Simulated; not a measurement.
## Single-point calculation, with input and output: WS₂

- system: WS₂ (Pm, 3 atoms in the cell)
- method: DFT LDA, scalar-relativistic, plane waves, PAW, no spin polarisation

The structure derives from a Materials Project entry. It belongs to a series of runs on one base structure; here: mode 6 (345.0 1/cm) frozen in, largest displacement +0.225 A. Figures and captions count atoms from 1; the log counts them from 0 in places.

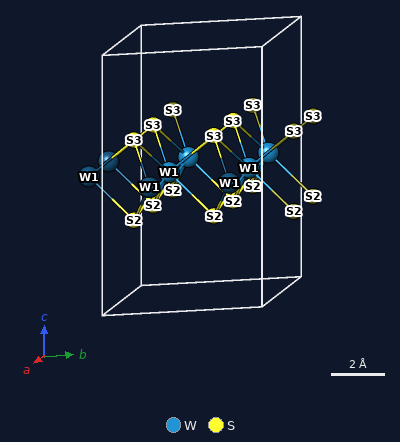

The structure (ball-and-stick view of the 2 × 2 repeat of the cell, with the vacuum cut short, seen slightly off an axis; neighbours outside the cell are drawn fainter; atoms are numbered from 1 in the order of the input). An atom can appear more than once, as a periodic image. Near neighbours in the periodic cell (some may lie outside the picture): W has 6 S at 2.22 to 2.62 Å; S has 3 W at 2.22 to 2.62 Å.

### Summary

| quantity | value |
| --- | --- |
| outcome | converged |
| space group (tolerance 0.01 Å) | Pm (6) |
| electrons treated | 26 |
| free energy | −11870.6187 eV |
| Fermi energy | 0.817 eV |
| gap on the k-point mesh | 0.95 eV |
| pressure | 0.25 GPa |
| largest force (length of the vector) | 5.854 eV/Å |
| hardware | 2 threads of AMD EPYC (Zen 3), 32 GiB of memory available, shared host |
| wall time | 19 s (CPU time 37 s) |
| peak memory | 0.64 GiB |

### Notes

Warnings of the run: the exchange-correlation potential is rough where the density is thin. Spin–orbit coupling is left out, which matters for W.

### The input
```yaml
crystal:
  lattice:
    - [3.1835163552, 0.0, 0.0]
    - [-1.5917581776, 2.7570060369, 0.0]
    - [0.0, 0.0, 16.95057789]
  atoms:
    - { symbol: W, position: [0.3086826516, 0.6666666667, 0.0] }
    - { symbol: S, position: [0.7373432315, 0.3333333333, 0.90799949] }
    - { symbol: S, position: [0.7373432315, 0.3333333333, 0.09200051] }
basis:
  ecutwfc: 420
kpoints:
  mp_grid: { grid: [12, 12, 2] }
hamiltonian:
  xc: lda
scf:
  occupations: { method: gaussian, width: 0.05 }
output:
  forces: true
  stress: true
  eigenvalues: true
  write_density: true
  write_potential: true
  elf: true
  volumetric_format: npy
```

Launch command:
```bash
dft run input.yaml --threads 2 --pin off --max-ram 5120MiB --backend cpu --events-out ev --progress --plain --runs-dir out
```

### The program's output
```
Engine: dft, x86_64-unknown-linux-gnu
Pseudopotentials: kind: paw
Pseudopotential: W, paw, valence charge 14, recommended cutoff 420 eV (normal), W.paw
Pseudopotential: S, paw, valence charge 6, recommended cutoff 420 eV (normal), S.paw
Functional definition: SPW92
  exchange = slater_x
  correlation = pw_c
Crystal: 3 atoms, lattice volume = 148.775 Å³
Basis set: ecut = 420 eV, 2937 PW (Γ)
Bands: 17, of which v1, the nominal top of the filled ones, is band 13 counted from 1 (12 counted from 0)
Symmetry: 2 space group operations
Space group: Pm (ITA 6), of the structure as read, at distance tolerance 5.3e-5 Å
k-points: 148 of 288 (time reversal used)
Non-local potential: W, projectors of the file, l = 0: 3, l = 1: 2, l = 2: 2, l = 3: 1
Non-local potential: S, projectors of the file, l = 0: 2, l = 1: 2, l = 2: 2
PAW form: soft (Blöchl's): semilocal exchange-correlation on the pseudo side does not see the compensation charge
PAW frozen core: W, regenerated for the run's functional, and the local potential with it (the file was generated under x = pbe(κ = 0.804, μ = 0.2195149727645171), c = pbe(β = 0.06672455060314922))
PAW frozen core: S, regenerated for the run's functional, and the local potential with it (the file was generated under x = pbe(κ = 0.804, μ = 0.2195149727645171), c = pbe(β = 0.06672455060314922))
PAW one-centre angular grid: W, 590 points (default); XC on 64 Gauss nodes
PAW one-centre angular grid: S, 110 points (default); XC on 64 Gauss nodes
Initial density: superposition of atomic densities (neutral atoms: chi_scale 0, normalization atom), corrected by the library's trained network
Initial wavefunctions: pseudopotential atomic-orbital guess
Functional: x = slater, c = lda
SCF iter   1: F=—  HF=-11870.643142 eV  |F-HF|=—  |Δ(HF+E_count)|=         —  Δρ=6.88e-3  dr2=1.69e-1  ethr=1.77e-3  ⟨swp⟩=9.2  Hψ=18030  notcnv=0
preconditioner: auto → none  [insulator: Δε(μ)=0.941 eV  Ē_g=8.511 eV  σ=0.050 eV  W_gap=1.00  n_scr=10 (ndim 8)  ℏωp=12.9 eV  f_vac=0.610  D(μ)=0.00/eV (n_scr^D=0)  ε∞_Penn≈3.3]
SCF iter   2: F=—  HF=-11870.716552 eV  |F-HF|=—  |Δ(HF+E_count)|=   7.34e-2  Δρ=1.07e-2  dr2=6.31e-1  ethr=6.48e-4  ⟨swp⟩=3.5  Hψ=6461  notcnv=0  recentre
SCF iter   3: F=—  HF=-11870.618427 eV  |F-HF|=—  |Δ(HF+E_count)|=   9.81e-2  Δρ=2.68e-3  dr2=7.54e-3  ethr=6.48e-4  ⟨swp⟩=3.0  Hψ=4688  notcnv=0
SCF iter   4: F=—  HF=-11870.618745 eV  |F-HF|=—  |Δ(HF+E_count)|=   3.19e-4  Δρ=3.67e-4  dr2=1.76e-4  ethr=2.90e-5  ⟨swp⟩=2.5  Hψ=4754  notcnv=0
SCF iter   5: F=—  HF=-11870.618754 eV  |F-HF|=—  |Δ(HF+E_count)|=   8.21e-6  Δρ=1.12e-4  dr2=8.77e-6  ethr=6.78e-7  ⟨swp⟩=3.0  Hψ=5180  notcnv=0
SCF iter   6: F=—  HF=-11870.618702 eV  |F-HF|=—  |Δ(HF+E_count)|=   5.19e-5  Δρ=2.99e-5  dr2=7.24e-7  ethr=3.37e-8  ⟨swp⟩=2.8  Hψ=4672  notcnv=0
SCF iter   7: F=-11870.618702 eV  HF=-11870.618702 eV  |F-HF|=1.45e-8  |Δ(HF+E_count)|=   5.78e-7  Δρ=5.73e-6  dr2=2.22e-8  ethr=3.85e-10  ⟨swp⟩=15.1  Hψ=24365  notcnv=0
SCF 1 converged in 7 iterations: F = -11870.618702 eV  dr2 = 2.22e-8
  greatest PAW one-centre occupation: 1.000 electrons in one spin orbital (limit 2), on the W atom at site 0 (counted from 0), in its partial waves of l = 0
```

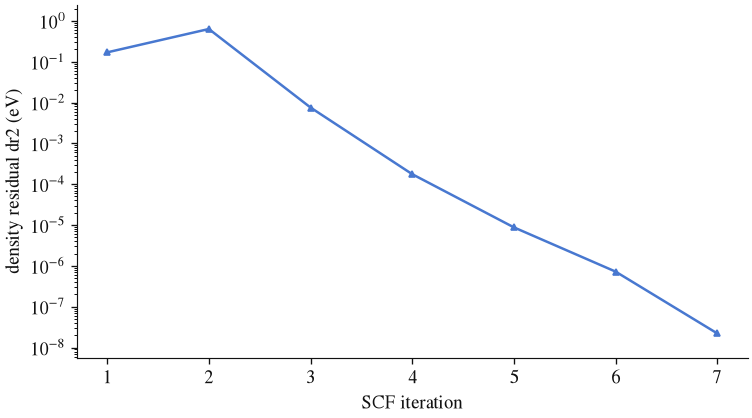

Convergence of the self-consistent field: density residual dr2 against the SCF iteration. The residual comes down, with one marked jump up, by a factor of about 4, at step 2.

```
WARN: The output density's exchange-correlation potential varies sharply where the density is thin. Do not read a vacuum level from v_tot or v_xc, or from such a field of the output density. On a cell that repeats whose density bears no net charge and no dipole along the vacuum's axis use v_es (v_loc + v_h of the components); under efield.dipole_correction with no amplitude use v_es + v_field, which holds any external_charges[].barrier, or the levels of the report's work_function block, which leave it out; under a non-zero efield.amplitude the vacuum is tilted and has no level; on a cell that repeats and bears such a dipole with no correction it is tilted too, and efield.dipole_correction with no amplitude gives each side of its ramp a level where efield: is served; in a cell that repeats whose density bears a net charge (total_charge, or a fill off its count) it is curved and has none; of a slab under crystal.periodic whose density bears no net charge use v_es, which has a level on each side, short of where the two are joined; of another it falls or rises all the way out and has none; of a slab beside external_charges read slab_vacuum_level instead, which it has where they leave it neutral. The grid or the basis barely resolves most such structure, and the values can differ between equally converged runs; as a rule a tighter scf.convergence.dr2_threshold does not remove it. Where the density itself ripples (under the LDA too) a higher basis.ecutwfc lessens it. The files hold the spikes' plane waves up to the density's cutoff. Files: v_tot_of_output_density and the like, and their columns of v_z.tsv (output.write_potential); v_xc_of_output_density and the like, and their columns of v_comp_z.tsv (output.write_potential_components). Measured: with its Gaussian average of σ = 0.25 Å subtracted twice, the exchange-correlation potential is over 0.1 eV at 34 of the grid points where the equally averaged density (valence and model cores) is under 1e-3 e/Å³, and 0.190 eV at the most among them, at an averaged density of 2.0e-5 e/Å³. The input density's (outcome.potential() and, of a run that writes arrays, v_tot and v_xc) is over 0.1 eV, so measured, at 38 points of its own thin density, 0.191 eV at the most. See output.write_potential in the manual, Limitations
SCF converged after 7 iterations
Free energy (F): -11870.618702 eV
Harris-Foulkes:  -11870.618702 eV  (|F-HF|=1.45e-8)
Internal energy: -11870.618702 eV  (E = F + TS)
E sigma→0 (E₀):  -11870.618702 eV
Fermi energy:    0.816752 eV
--- Per-component energies (eV) ---
  E_band       = -471.520805
  E_kinetic    = 668.821080
  E_local      = -12428.792536  (includes V_loc(G=0)·N_el)
  E_nonlocal   = 65.809887
  E_hartree    = 5889.986481
  E_xc         = -458.568539
  E_vxc        = -415.680101  (∫ρ·V_xc dr)
  E_paw        = -9447.552111  (= ΣΔE_a)
  E_vpaw       = -141.643882  (= ΣTr[D̂ρ^β])
  E_aug_tail   = -0.000057  (compensation charges beyond the density's cutoff)
  E_ewald      = 3839.087544
  E_core_change = 0.589548  (= ΣΔE_core)
  E_smearing   = -0.000000  (= −TS)
  E_closure    = -0.000000  (closes the sum)
  Σ components = -11870.618702   (vs F -11870.618702, Δ=0.00e0)
--- Forces (eV/Å), atoms counted from 1 ---
  atom   1  W      5.83665702     0.44951777     0.00000000
  atom   2  S     -2.91835926    -0.22477137    -0.71256283
  atom   3  S     -2.91835926    -0.22477137     0.71256283
  max |Σ_I F_I| component: 6.15e-5 eV/Å
--- Stress (GPa, compression-positive) ---
       -0.912689       2.303028       0.000000
        2.303028      -0.722086       0.000000
        0.000000       0.000000       2.392951
  P = ⅓ Tr σ = 0.2527 GPa (2.527 kbar)
--- Band table (eV; the first three rows and the last of 148) ---
  k-point 0: bands = ["-73.8170", "-38.1822", "-37.9856", "-37.8958", "-14.6684", "-12.9682", "-6.2958", "-3.0027", "-2.9461", "-2.4106", "-1.9048", "-0.1039", "0.0142", "1.2905", "2.1005", "3.2029", "4.3782"]
  k-point 1: bands = ["-73.8170", "-38.1822", "-37.9856", "-37.8958", "-14.6684", "-12.9682", "-6.2958", "-3.0027", "-2.9461", "-2.4106", "-1.9048", "-0.1039", "0.0142", "1.2905", "2.1005", "3.2029", "4.3779"]
  k-point 2: bands = ["-73.8158", "-38.1780", "-38.0038", "-37.9063", "-14.5502", "-12.9322", "-6.1543", "-3.2128", "-3.1760", "-2.4524", "-1.8233", "-0.2023", "-0.1794", "1.3726", "2.0849", "3.0481", "4.3870"]
  k-point 147: bands = ["-73.8005", "-38.2194", "-38.1260", "-38.0584", "-12.8114", "-11.9425", "-6.1190", "-5.4600", "-4.7524", "-3.8981", "-1.5514", "-1.4990", "0.0355", "2.9264", "2.9641", "3.3431", "4.9553"]
```

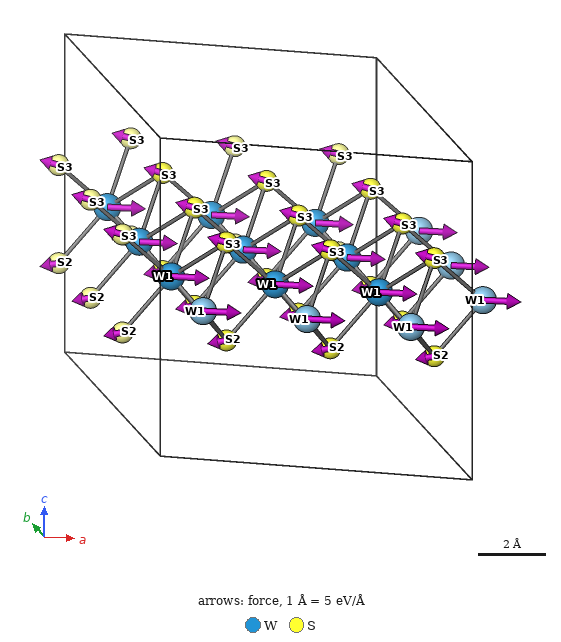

Forces on the atoms as pink arrows (ball-and-stick view of the 3 × 3 repeat of the cell, with the vacuum cut short, seen slightly off an axis; neighbours outside the cell are drawn fainter; atoms are numbered from 1 in the order of the input). The largest act on W1 (5.85 eV/Å); S2, S3 (3.01 eV/Å). The geometry is not a stationary point of this energy.

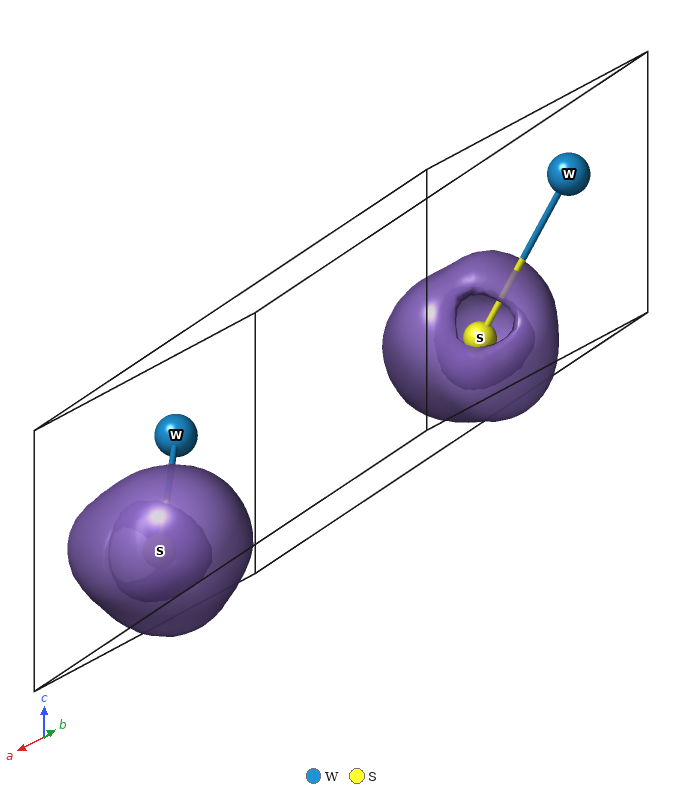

Isosurface of the electron localisation function at 0.75 (purple), seen at an oblique angle. Core shells and regions of very low density are left out. Sticks mark near contacts. The outline is the cell set on symmetry axes. Values along the shortest contacts: W–S (2.22 Å): the ELF is about 0.50 at the midpoint. W–S (2.43 Å): the ELF is about 0.45 at the midpoint. In a PAW calculation such maps are meaningful between the atoms, not at the nuclei.

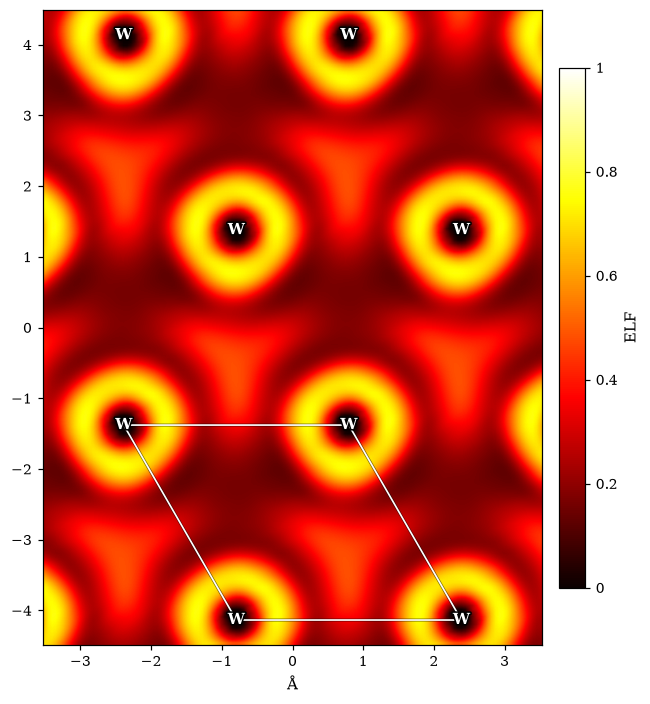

Electron localisation function on the (010) plane of the conventional cell. The strong features right at W lie inside the PAW spheres (semicore, d or f shells) and say nothing about bonding.
